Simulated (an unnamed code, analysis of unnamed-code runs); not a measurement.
## The substitutional impurity S_O in MgO (Fm-3m) at charge −1

How does the lattice of MgO (Fm-3m) respond to S_O at charge −1, and which states lie at the filling edge? The model is a cell of 54 host atoms with 1 O taken out and 1 S put in.

Method: plane-wave PAW DFT, PBEsol; relaxation and single points of a defect supercell at fixed charge in a uniform background, in the unnamed code.

## (1) The structure

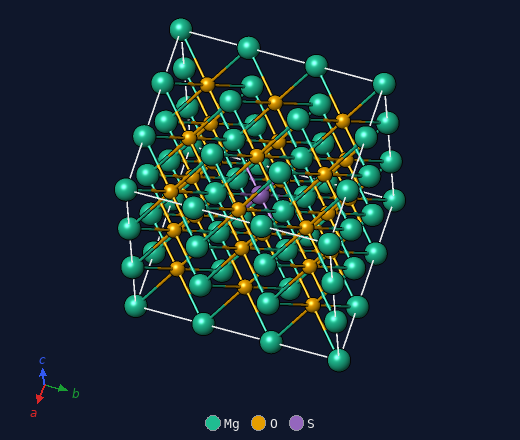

The starting structure, seen from a free direction (magnesium teal, oxygen orange, sulfur purple). Bonds to atoms that aren't drawn are left out. Some periodic images of atoms are drawn too.

The cell holds 54 atoms: 27 Mg, 26 O and 1 S. Its edges and angles: a = 8.941 Å, b = 8.941 Å, c = 8.941 Å, α = 60.0°, β = 60.0°, γ = 60.0°. It derives from MgO (space group Fm-3m). Nearest the centre at fractional (0.500, 0.500, 0.500): S28 at 0.00 Å, Mg29 at 2.11 Å, Mg35 at 2.11 Å, Mg51 at 2.11 Å, Mg47 at 2.11 Å, Mg45 at 2.11 Å, Mg33 at 2.11 Å, O12 at 2.98 Å. The cell carries charge −1.

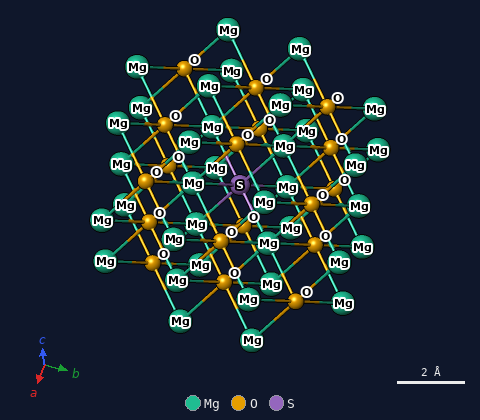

The atoms within 5 Å of the centre.

Screening for the image-charge correction: ε∞ = 3.24, ε0 = 10.37, from a response run on this crystal (DFPT, PBEsol) at that run's own cell.

The cell's shortest repeat is 8.9 Å.

The run is spin-polarised, with the moment locked to 1 μB.

## (2) Relaxation, PBEsol

Each atom starts 0.05 Å or so off its site in a random direction: a symmetric start keeps its symmetry, and would miss off-centre moves and Jahn–Teller distortions. Forces are taken at the zone centre alone. The cell holds 1 electron more than the neutral one, with a uniform background that keeps it neutral on the whole. The electron count is odd, so at least one spin is unpaired; this run locks the moment at 1 μB.

Input file qm1_M1.relax_smeared/input.yaml:

```yaml
crystal:
  lattice:
    - [0.0, 6.32229854, 6.32229854]
    - [6.32229854, 0.0, 6.32229854]
    - [6.32229854, 6.32229854, 0.0]
  atoms:
    - { symbol: Mg, position: [0.0, 0.0, 0.0] }
    - { symbol: O, position: [0.16666667, 0.16666667, 0.16666667] }
    - { symbol: Mg, position: [0.0, 0.0, 0.33333333] }
    - { symbol: O, position: [0.16666667, 0.16666667, 0.5] }
    - { symbol: Mg, position: [0.0, 0.0, 0.66666667] }
    - { symbol: O, position: [0.16666667, 0.16666667, 0.83333333] }
    - { symbol: Mg, position: [0.0, 0.33333333, 0.0] }
    - { symbol: O, position: [0.16666667, 0.5, 0.16666667] }
    - { symbol: Mg, position: [0.0, 0.33333333, 0.33333333] }
    - { symbol: O, position: [0.16666667, 0.5, 0.5] }
    - { symbol: Mg, position: [0.0, 0.33333333, 0.66666667] }
    - { symbol: O, position: [0.16666667, 0.5, 0.83333333] }
    - { symbol: Mg, position: [0.0, 0.66666667, 0.0] }
    - { symbol: O, position: [0.16666667, 0.83333333, 0.16666667] }
    - { symbol: Mg, position: [0.0, 0.66666667, 0.33333333] }
    - { symbol: O, position: [0.16666667, 0.83333333, 0.5] }
    - { symbol: Mg, position: [0.0, 0.66666667, 0.66666667] }
    - { symbol: O, position: [0.16666667, 0.83333333, 0.83333333] }
    - { symbol: Mg, position: [0.33333333, 0.0, 0.0] }
    - { symbol: O, position: [0.5, 0.16666667, 0.16666667] }
    - { symbol: Mg, position: [0.33333333, 0.0, 0.33333333] }
    - { symbol: O, position: [0.5, 0.16666667, 0.5] }
    - { symbol: Mg, position: [0.33333333, 0.0, 0.66666667] }
    - { symbol: O, position: [0.5, 0.16666667, 0.83333333] }
    - { symbol: Mg, position: [0.33333333, 0.33333333, 0.0] }
    - { symbol: O, position: [0.5, 0.5, 0.16666667] }
    - { symbol: Mg, position: [0.33333333, 0.33333333, 0.33333333] }
    - { symbol: S, position: [0.5, 0.5, 0.5] }
    - { symbol: Mg, position: [0.33333333, 0.33333333, 0.66666667] }
    - { symbol: O, position: [0.5, 0.5, 0.83333333] }
    - { symbol: Mg, position: [0.33333333, 0.66666667, 0.0] }
    - { symbol: O, position: [0.5, 0.83333333, 0.16666667] }
    - { symbol: Mg, position: [0.33333333, 0.66666667, 0.33333333] }
    - { symbol: O, position: [0.5, 0.83333333, 0.5] }
    - { symbol: Mg, position: [0.33333333, 0.66666667, 0.66666667] }
    - { symbol: O, position: [0.5, 0.83333333, 0.83333333] }
    - { symbol: Mg, position: [0.66666667, 0.0, 0.0] }
    - { symbol: O, position: [0.83333333, 0.16666667, 0.16666667] }
    - { symbol: Mg, position: [0.66666667, 0.0, 0.33333333] }
    - { symbol: O, position: [0.83333333, 0.16666667, 0.5] }
    - { symbol: Mg, position: [0.66666667, 0.0, 0.66666667] }
    - { symbol: O, position: [0.83333333, 0.16666667, 0.83333333] }
    - { symbol: Mg, position: [0.66666667, 0.33333333, 0.0] }
    - { symbol: O, position: [0.83333333, 0.5, 0.16666667] }
    - { symbol: Mg, position: [0.66666667, 0.33333333, 0.33333333] }
    - { symbol: O, position: [0.83333333, 0.5, 0.5] }
    - { symbol: Mg, position: [0.66666667, 0.33333333, 0.66666667] }
    - { symbol: O, position: [0.83333333, 0.5, 0.83333333] }
    - { symbol: Mg, position: [0.66666667, 0.66666667, 0.0] }
    - { symbol: O, position: [0.83333333, 0.83333333, 0.16666667] }
    - { symbol: Mg, position: [0.66666667, 0.66666667, 0.33333333] }
    - { symbol: O, position: [0.83333333, 0.83333333, 0.5] }
    - { symbol: Mg, position: [0.66666667, 0.66666667, 0.66666667] }
    - { symbol: O, position: [0.83333333, 0.83333333, 0.83333333] }
  host:
    repeats: [3, 3, 3]
    atoms:
      - { symbol: Mg, position: [0.0, 0.0, 0.0] }
      - { symbol: O, position: [0.5, 0.5, 0.5] }
total_charge: -1
basis:
  ecutwfc: 420
  xc_grid: 2
hamiltonian:
  xc: pbesol
  pseudopotentials: { kind: paw, paw: { folder: soft_1 }, xc_functional: pbe }
kpoints:
  mp_grid: { grid: [1, 1, 1] }
magnetization:
  spin_polarized: true
  initial_magnetization: 1
  spin_locking: { lock_magnetization: hard }
scf:
  occupations: { method: fermi_dirac, width: 0.01 }
  max_iter: 80
output:
  forces: true
  charged_corrections:
    epsilon: 3.24
    static_epsilon: 10.37
    defect_position: [0.5, 0.5, 0.5]
relax:
  f_tol: 0.01
  max_steps: 80
  random_displacement: { amplitude: 0.05, seed: 5594 }
checkpoint:
  write: "../qm1_M1.relax_smeared.run"
  compress: false
  write_wavefunctions: true
  write_every: 100000
```

The run is started by

```
$ dft run input.yaml --threads 4 --pin off --max-ram 7536MiB --backend cpu --events-out ev --progress --plain --runs-dir out
```

Numbers of over 12 decimals in the logs are rounded to 6 here.

The log of the run:

```text
[... repeated set-up lines and file paths are left out, and long positions are rounded to six places ...]
Engine: dft, aarch64-unknown-linux-gnu
Pseudopotentials: kind: paw
Pseudopotential: Mg, paw, valence charge 10, recommended cutoff 420 eV (normal), soft_1/Mg.paw
Pseudopotential: O, paw, valence charge 6, recommended cutoff 420 eV (normal), soft_1/O.paw
Pseudopotential: S, paw, valence charge 6, recommended cutoff 420 eV (normal), soft_1/S.paw
Functional definition: PBEsol
  exchange = pbesol_x
  correlation = pbesol_c
Crystal: 54 atoms, lattice volume = 505.423 Å³
Basis set: ecut = 420 eV, 9841 PW (Γ), exchange–correlation on 120×120×120 points (8 copies of the dense FFT grid, shifted against one another)
Bands: 271, of which v1, the nominal top of the filled ones, is band 217 counted from 1 (216 counted from 0)
Symmetry: 1 space group operations
k-points: 1
Non-local potential: Mg, projectors of the file, l = 0: 3, l = 1: 2, l = 2: 1
Non-local potential: O, projectors of the file, l = 0: 2, l = 1: 2, l = 2: 1
Non-local potential: S, projectors of the file, l = 0: 2, l = 1: 2, l = 2: 1
PAW form: soft (Blöchl's): semilocal exchange-correlation on the pseudo side does not see the compensation charge
PAW frozen core: Mg, regenerated for the run's functional, and the local potential with it (the file was generated under x = pbe(κ = 0.804, μ = 0.219515), c = pbe(β = 0.066725))
PAW frozen core: O, regenerated for the run's functional, and the local potential with it (the file was generated under x = pbe(κ = 0.804, μ = 0.219515), c = pbe(β = 0.066725))
PAW frozen core: S, regenerated for the run's functional, and the local potential with it (the file was generated under x = pbe(κ = 0.804, μ = 0.219515), c = pbe(β = 0.066725))
PAW one-centre angular grid: Mg, 110 points (default); XC on 64 Gauss nodes
PAW one-centre angular grid: O, 110 points (default); XC on 64 Gauss nodes
PAW one-centre angular grid: S, 110 points (default); XC on 64 Gauss nodes
Initial density: superposition of atomic densities (chi_scale 0.1, normalization cell, long waves kept (reshape's long-wave potential 0.31 eV rms))
Starting moments: Σ|m| = 1 μB on 54 of 54 sites
Initial wavefunctions: pseudopotential atomic-orbital guess
Functional: x = pbesol(κ = 0.804, μ = 0.123457), c = pbesol(β = 0.046)
SCF iter   1: F=—  HF=-67152.949461 eV  |F-HF|=—  |Δ(HF+E_count)|=         —  Δρ=3.57e-2 (↑3.22e-2 ↓3.57e-2)  dr2=1.59e1  dr2_m=2.02e-2  M=1.000 μB ∫|m|=1.001 μB  β_m=0.30  ethr=3.10e-3  ⟨swp⟩=6.0  Hψ=2290  notcnv=0  defer=6
preconditioner: auto → Resta (q_TF=auto, 2.659 Å⁻¹)  ε∞=3.5  [insulator: Δε(μ)=0.949 eV  Ē_g=15.298 eV  σ=0.010 eV  W_gap=1.00  n_scr=168 (ndim 8)  ℏωp=24.3 eV  f_vac=0.000  D(μ)=0.00/eV (n_scr^D=0)  ε∞_Penn≈3.5]
spin=Collinear: Resta preconditioning applied to the charge; magnetization (m = ρ↑ − ρ↓) channel mixes plain (no charge-response kernel on spin).
SCF iter   2: F=—  HF=-67151.620171 eV  |F-HF|=—  |Δ(HF+E_count)|=    1.33e0  Δρ=2.42e-2 (↑2.16e-2 ↓2.42e-2)  dr2=7.80e0  dr2_m=1.05e-2  M=1.000 μB ∫|m|=1.006 μB  β_m=0.60  ethr=3.10e-3  ⟨swp⟩=2.0  Hψ=637  notcnv=0  defer=92
SCF iter   3: F=—  HF=-67151.626946 eV  |F-HF|=—  |Δ(HF+E_count)|=   6.77e-3  Δρ=5.09e-3 (↑4.94e-3 ↓5.09e-3)  dr2=3.29e-1  dr2_m=2.94e-4  M=1.000 μB ∫|m|=1.026 μB  β_m=0.65  ethr=1.80e-3  ⟨swp⟩=3.0  Hψ=1252  notcnv=0  defer=98
SCF iter   4: F=—  HF=-67151.673488 eV  |F-HF|=—  |Δ(HF+E_count)|=   4.65e-2  Δρ=1.40e-3 (↑1.33e-3 ↓1.40e-3)  dr2=3.09e-2  dr2_m=5.24e-5  M=1.000 μB ∫|m|=1.031 μB  β_m=0.73  ethr=7.61e-5  ⟨swp⟩=2.5  Hψ=824  notcnv=0  defer=98
SCF iter   5: F=—  HF=-67151.677812 eV  |F-HF|=—  |Δ(HF+E_count)|=   4.32e-3  Δρ=4.22e-4 (↑4.12e-4 ↓4.22e-4)  dr2=2.22e-3  dr2_m=1.04e-5  M=1.000 μB ∫|m|=1.032 μB  β_m=0.75  ethr=7.14e-6  ⟨swp⟩=2.0  Hψ=656  notcnv=0  defer=98
SCF iter   6: F=—  HF=-67151.677731 eV  |F-HF|=—  |Δ(HF+E_count)|=   8.05e-5  Δρ=1.77e-4 (↑1.77e-4 ↓1.70e-4)  dr2=4.10e-4  dr2_m=1.04e-6  M=1.000 μB ∫|m|=1.032 μB  β_m=0.71  ethr=5.13e-7  ⟨swp⟩=2.0  Hψ=716  notcnv=0  defer=98
SCF iter   7: F=—  HF=-67151.677739 eV  |F-HF|=—  |Δ(HF+E_count)|=   7.86e-6  Δρ=3.87e-5 (↑3.55e-5 ↓3.87e-5)  dr2=1.63e-5  dr2_m=1.16e-7  M=1.000 μB ∫|m|=1.032 μB  β_m=0.77  ethr=9.47e-8  ⟨swp⟩=2.0  Hψ=661  notcnv=0  defer=98
SCF iter   8: F=-67151.677746 eV  HF=-67151.677746 eV  |F-HF|=3.84e-8  |Δ(HF+E_count)|=   7.29e-6  Δρ=8.35e-6 (↑7.87e-6 ↓8.35e-6)  dr2=8.61e-7  dr2_m=6.93e-9  M=1.000 μB ∫|m|=1.032 μB  ethr=5.77e-10  ⟨swp⟩=4.0  Hψ=1793  notcnv=0
SCF 1 converged in 8 iterations: F = -67151.677746 eV  dr2 = 8.61e-7
  greatest PAW one-centre occupation: 1.000 electrons in one spin orbital (limit 2), on the Mg atom at site 34 (counted from 0), in its partial waves of l = 1
relax step   1: F+E_penalty+E_count = -67151.67774637 eV  Δ(F+E_penalty+E_count) = +0.000e0 eV  max|allowed force component| = 5.581e0 eV/Å  Δτ_max = 0.0000 Å  (8 SCF iters, dr2 threshold 2.50e-6 eV, accepted)
[... the SCF cycles and remarks between the steps are left out from here to the last step ...]
relax step   2: F+E_penalty+E_count = -67153.70133912 eV  Δ(F+E_penalty+E_count) = -2.024e0 eV  max|allowed force component| = 1.231e0 eV/Å  Δτ_max = 0.1451 Å  (5 SCF iters, dr2 threshold 1.00e-4 eV, accepted)
relax step   3: F+E_penalty+E_count = -67154.12152162 eV  Δ(F+E_penalty+E_count) = -4.202e-1 eV  max|allowed force component| = 1.600e-1 eV/Å  Δτ_max = 0.0734 Å  (5 SCF iters, dr2 threshold 9.46e-5 eV, accepted)
relax step   4: F+E_penalty+E_count = -67154.13734368 eV  Δ(F+E_penalty+E_count) = -1.582e-2 eV  max|allowed force component| = 3.107e-2 eV/Å  Δτ_max = 0.0137 Å  (5 SCF iters, dr2 threshold 1.60e-6 eV, accepted)
SCF iter   1: F=—  HF=-67154.138159 eV  |F-HF|=—  |Δ(HF+E_count)|=         —  Δρ=4.33e-5 (↑3.96e-5 ↓4.33e-5)  dr2=1.86e-5  dr2_m=7.53e-8  M=1.000 μB ∫|m|=1.032 μB  β_m=0.30  ethr=2.41e-8  ⟨swp⟩=5.0  Hψ=1336  notcnv=0  defer=94
SCF iter   2: F=—  HF=-67154.137488 eV  |F-HF|=—  |Δ(HF+E_count)|=   6.71e-4  Δρ=3.09e-5 (↑2.82e-5 ↓3.09e-5)  dr2=9.22e-6  dr2_m=3.95e-8  M=1.000 μB ∫|m|=1.032 μB  β_m=0.64  ethr=4.30e-9  ⟨swp⟩=2.0  Hψ=626  notcnv=0  defer=94
SCF iter   3: F=—  HF=-67154.137487 eV  |F-HF|=—  |Δ(HF+E_count)|=   1.26e-6  Δρ=4.24e-6 (↑4.20e-6 ↓4.24e-6)  dr2=2.58e-7  dr2_m=4.59e-10  M=1.000 μB ∫|m|=1.032 μB  β_m=0.60  ethr=2.13e-9  ⟨swp⟩=2.0  Hψ=827  notcnv=0  defer=94
SCF iter   4: F=-67154.137487 eV  HF=-67154.137487 eV  |F-HF|=7.28e-11  |Δ(HF+E_count)|=   3.12e-8  Δρ=1.18e-6 (↑1.18e-6 ↓1.17e-6)  dr2=1.70e-8  dr2_m=6.98e-11  M=1.000 μB ∫|m|=1.032 μB  ethr=2.31e-11  ⟨swp⟩=4.0  Hψ=1572  notcnv=0
SCF 5 converged in 4 iterations: F = -67154.137487 eV  dr2 = 1.70e-8
relax step   5: F+E_penalty+E_count = -67154.13748706 eV  Δ(F+E_penalty+E_count) = -1.434e-4 eV  max|allowed force component| = 5.894e-4 eV/Å  Δτ_max = 0.0011 Å  (4 SCF iters, accepted)
NSCF: frozen V_eff on 1 k-points
the band table was solved once a step of the walk had ended and its energy, with any forces and stress, was formed, with the checks that follow a solve (1938 applications of the Hamiltonian). They found nothing against the state; [...]
SCF converged after 4 iterations
Magnetization: 1.0000 μB (217.0000 up, 216.0000 down)
Absolute magnetization: 1.0334 μB (∫|ρ↑−ρ↓|, with the PAW one-centre terms)
Spin contamination: 0.0002 ħ² per cell (⟨S²⟩ above its minimum at these occupations)
Per-site moments (μB) at R_I (Å): [(0.00592608, 0.855766), (0.00765674, 0.868158), (0.00619944, 0.855111), [... 51 left out ...]
Free energy (F): -67154.137487 eV
Harris-Foulkes:  -67154.137487 eV  (|F-HF|=7.28e-11)
Internal energy: -67154.137487 eV  (E = F + TS)
E sigma→0 (E₀):  -67154.137487 eV
Fermi energy:    12.903819 (↑ 14.121611, ↓ 10.843045) eV
--- Per-component energies (eV) ---
  E_band       = -7802.966805
  E_kinetic    = 6539.133210
  E_local      = -45622.782095  (includes V_loc(G=0)·N_el)
  E_nonlocal   = 6675.540915
  E_hartree    = 15161.723699
  E_xc         = -2720.159507
  E_vxc        = -3473.866617  (∫ρ·V_xc dr)
  E_paw        = -12485.681910  (= ΣΔE_a)
  E_vpaw       = -2244.456897  (= ΣTr[D̂ρ^β])
  E_aug_tail   = 0.018567  (compensation charges beyond the density's cutoff)
  E_ewald      = -34704.499084
  E_core_change = 2.568718  (= ΣΔE_core)
  E_smearing   = -0.000000  (= −TS)
  E_closure    = 0.000000  (closes the sum)
  E_deformation_potential = -18.504967  (in the stress; not in F)
  Σ components = -67154.137487   (vs F -67154.137487, Δ=0.00e0)
--- Forces (eV/Å), atoms counted from 1 ---
  atom   1  Mg     0.00005137    -0.00008480     0.00021399
  atom   2  O      0.00010365    -0.00011716    -0.00013698
  [... 9 atoms left out ...]
  atom  12  O      0.00029108    -0.00003156    -0.00023648
  [... 15 atoms left out ...]
  atom  28  S      0.00017420    -0.00016511    -0.00053603
  atom  29  Mg    -0.00018957     0.00000112    -0.00016490
  atom  30  O      0.00001671    -0.00005622    -0.00011691
  [... 1 atom left out ...]
  atom  32  O     -0.00003350    -0.00000784    -0.00005290
  atom  33  Mg    -0.00006896    -0.00031318     0.00029063
  [... 1 atom left out ...]
  atom  35  Mg     0.00021500    -0.00002538     0.00021482
  [... 9 atoms left out ...]
  atom  45  Mg    -0.00054385     0.00013455     0.00049397
  [... 1 atom left out ...]
  atom  47  Mg     0.00010454     0.00051838     0.00036881
  [... 3 atoms left out ...]
  atom  51  Mg     0.00002377     0.00004934     0.00059076
  [... 3 atoms left out ...]
  max |Σ_I F_I| component: 7.16e-5 eV/Å
--- Charged-cell corrections in eV (Makov–Payne, q = -1.000 e, ε = 10.370) ---
  F (periodic)     = -67154.137487  (uncorrected; the corrections below are reported, never added to it)
  E_corr1          = +0.251747  (monopole, q²α_M/2εL)
  F Makov-Payne    = -67153.885740  (F + E_corr1; no measured alignment; for a localised charge, not one spread in a band: unchecked)
  no potential alignment in this run, which stands beside a crystal: run the host's input off dft write-host-input, and read the two finished runs by dft place-levels (neither reads a slab, a wire or a sheet, whose cell leaves a vacuum)
--- Band table (eV) ---
  k-point 0 ↑: bands = ["-63.7808", "-63.7794", "-63.7794", "-63.7794", [... 263 left out ...] "20.3635", "20.3635", "20.3635", "20.4786"]
  k-point 0 ↓: bands = ["-63.7768", "-63.7755", "-63.7755", "-63.7755", [... 263 left out ...] "20.4268", "20.4269", "20.4269", "20.5575"]
--- Relaxed structure (5 steps of the walk, 5 accepted, 0 SCFs on fresh bases) ---
  F+E_penalty+E_count = -67154.13748706 eV   max|allowed force component| = 5.894e-4 eV/Å
  atoms:
    - { symbol: Mg, position: [0.000181, -0.000973, 0.000831] }
    - { symbol: O, position: [0.166624, 0.165468, 0.167272] }
    [... 9 atoms left out ...]
    - { symbol: O, position: [0.162655, 0.499026, 0.838359] }
    [... 15 atoms left out ...]
    - { symbol: S, position: [0.500187, 0.499030, 0.500827] }
    - { symbol: Mg, position: [0.320463, 0.319316, 0.680549] }
    - { symbol: O, position: [0.500181, 0.499027, 0.838363] }
    [... 1 atom left out ...]
    - { symbol: O, position: [0.500181, 0.836559, 0.163299] }
    - { symbol: Mg, position: [0.320459, 0.678740, 0.321122] }
    [... 1 atom left out ...]
    - { symbol: Mg, position: [0.320462, 0.678741, 0.680551] }
    [... 9 atoms left out ...]
    - { symbol: Mg, position: [0.679887, 0.319307, 0.321120] }
    [... 1 atom left out ...]
    - { symbol: Mg, position: [0.679893, 0.319306, 0.680550] }
    [... 3 atoms left out ...]
    - { symbol: Mg, position: [0.679897, 0.678745, 0.321113] }
    [... 3 atoms left out ...]
```

The job ended after 23 s (4 threads of Arm Neoverse V2, shared host; peak memory 1.1 GiB).

Relaxation path:

```csv
step,energy less that of the first step (eV),largest force component (eV/Å)
1,0.0000,5.5810
2,-2.0236,1.2305
3,-2.4438,0.1600
4,-2.4596,0.0311
5,-2.4597,0.0006
```

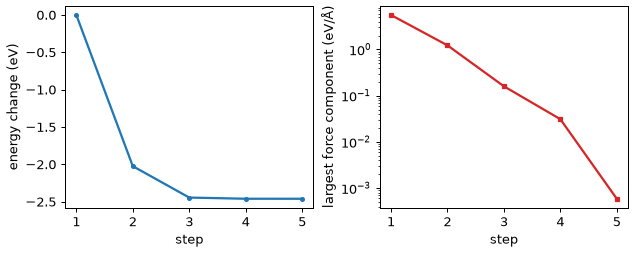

Energy and largest force along the relaxation.

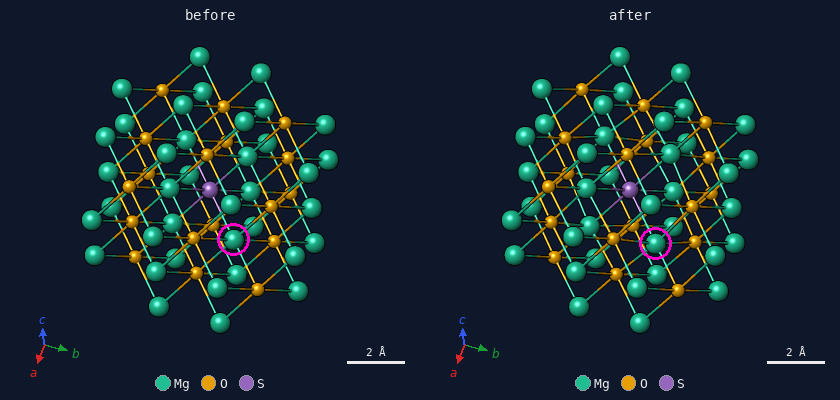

Before and after: the atoms that start within 5 Å of the centre. Mg51, which moves most, is ringed if it is among them.

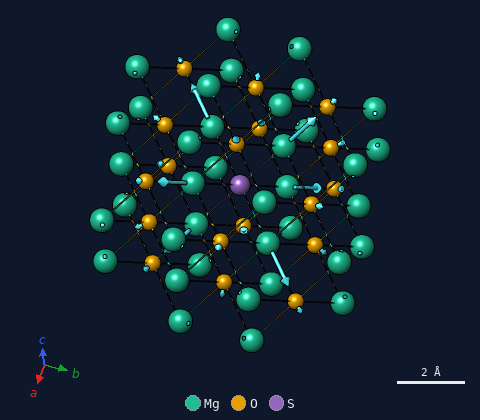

Displacements in the relaxation from the typed sites near the centre, exaggerated, the mean shift taken out; the longest in the cell stands for 0.17 Å.

The atoms that moved most (Å, from the sites as typed, ahead of the random displacement, the mean shift of all atoms taken out):

```csv
atom,dx,dy,dz,length
Mg51,0.000,0.000,0.165,0.165
Mg35,0.165,0.000,0.000,0.165
Mg45,-0.165,0.000,0.000,0.165
Mg47,0.000,0.165,0.000,0.165
Mg33,0.000,-0.165,0.000,0.165
Mg29,0.000,0.000,-0.165,0.165
O30,0.027,0.027,0.000,0.038
O32,0.000,-0.027,0.027,0.038
```

The largest force component ends at 0.0006 eV/Å, within the tolerance of 0.01 eV/Å. The energy fell by 2.46 eV, counted from the randomly displaced start.

Neighbours of S28 at the end:

```csv
atom,distance (Å)
Mg51,2.272
Mg47,2.272
Mg45,2.272
Mg33,2.272
Mg35,2.272
Mg29,2.272
O44,3.018
O46,3.018
O34,3.018
O32,3.018
O40,3.018
O26,3.018
O24,3.018
O30,3.018
O12,3.018
O16,3.018
```

(Part 1 of 2 ends here.)

[Logs are printed without paths, hosts, clocks, repeated set-up lines and the standing remarks that a program may print on its own settings, such as how far it seeks lower states.]

[Hosts, paths, dates, database ids (printed as entryN), source tags and the programs' standing remarks are cut or masked in the printed files.]

[A defect's name tells the site on which it was built; relaxed atoms can leave that site.]

[For some hosts the program warned that the k-mesh of the response run may be too coarse for force constants and the static dielectric constant; such warnings are not shown here.]
